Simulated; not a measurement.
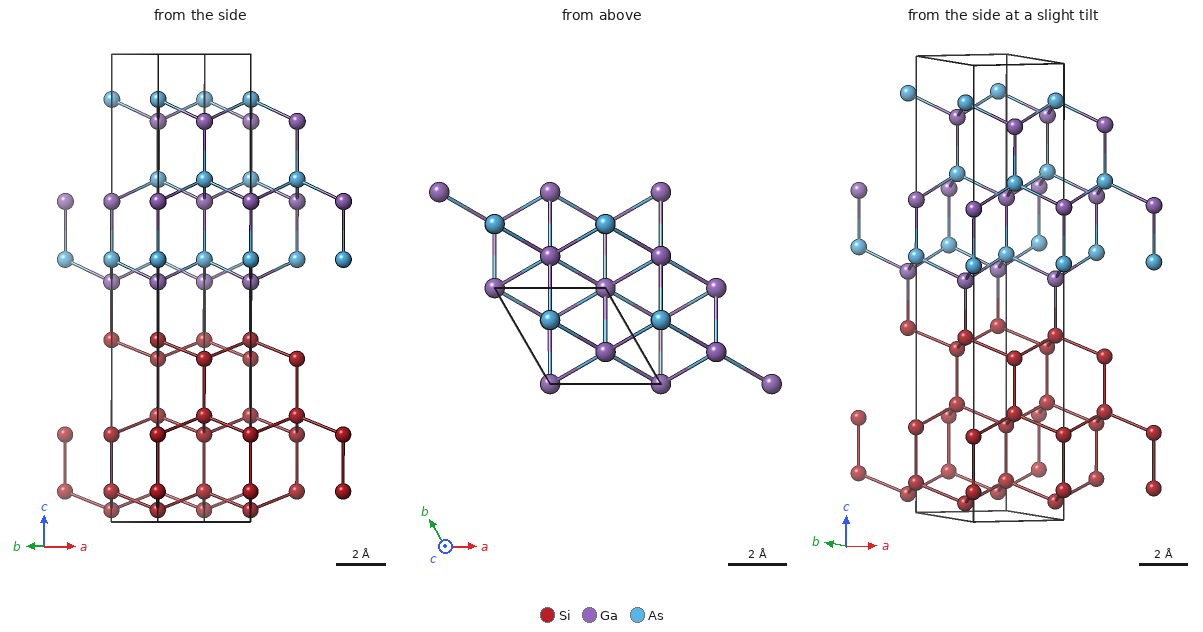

A ball-and-stick picture of a periodic stack of two materials, seen from the side, from above and from the side at a slight tilt; the box is the simulation cell in a reduced setting, and 2×2 cells are drawn in the plane (a layer on the cell's face shows at both ends).

> What are the two materials, and along which planes are they stacked?

Si (1 1 1) (Fd-3m, 6 atoms) and GaAs (1 1 1) (F-43m, 6 atoms).

> Give the in-plane cell and the period of the stack.

The in-plane vectors are 3.85 and 3.85 Å long, those of Si, to which GaAs is strained; the stack repeats after 19.4 Å.

The atoms and the stacking vector were relaxed with DFT r2SCAN, scalar-relativistic, plane waves, PAW, the in-plane cell held. The two parents, named as they started, are listed structures, not always the stable forms, and thin layers can change their stacking on relaxation.

Timing: the r2SCAN cell relaxation behind this (12 atoms in its input) took 4.5 min (wall time) on one thread (processor not recorded). The program was a development build.
